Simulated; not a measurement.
# MgPd: phonon dispersion

MgPd in the cubic space group Pm3̄m, with a = 3.142 Å. The plot shows phonons computed with PBEsol from force constants that density-functional perturbation theory gave on 4 × 4 × 4 wavevectors, at the computed lattice constants. Acoustic and optical branches have colours of their own. The density of states beside it is slightly smoothed.

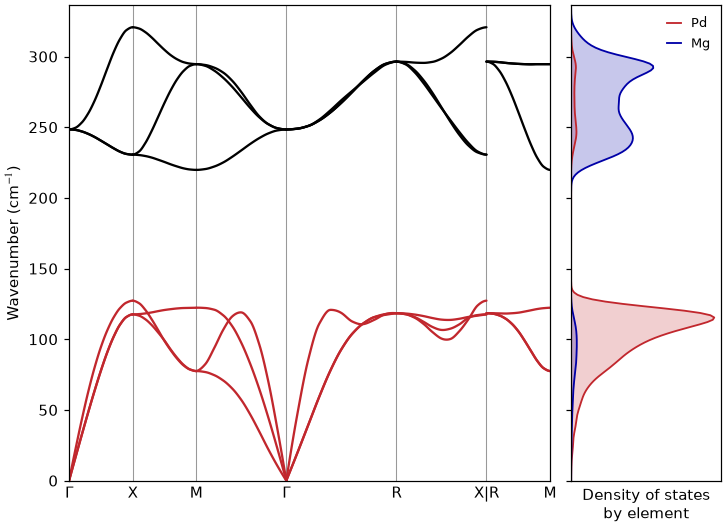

The top of the dispersion is 321 cm⁻¹, reached at X. A gap from 127 to 220 cm⁻¹ parts the acoustic from the optical branches. Pd has most of the kinetic energy under the gap (about 95 %), Mg over it (about 95 %). Half of the modes lie below 127 cm⁻¹, and the density of states is highest near 115 cm⁻¹. Along Γ–X, for example, the two lowest branches coincide: they are the transverse acoustic pair, which reaches 118 cm⁻¹ at X. At 300 K the thermal energy kT corresponds to 209 cm⁻¹; the harmonic heat capacity then reaches 93 % of the classical 3R per mole of atoms. The zero-point energy comes to 34.2 meV per atom.

Cost of the run (DFPT phonons, PBEsol, MgPd, 2 atoms, k-mesh 16×16×16, cutoff 420 eV, q-mesh 4×4×4): 9.1 min of wall time on 4 threads of Arm Neoverse V1, shared host.
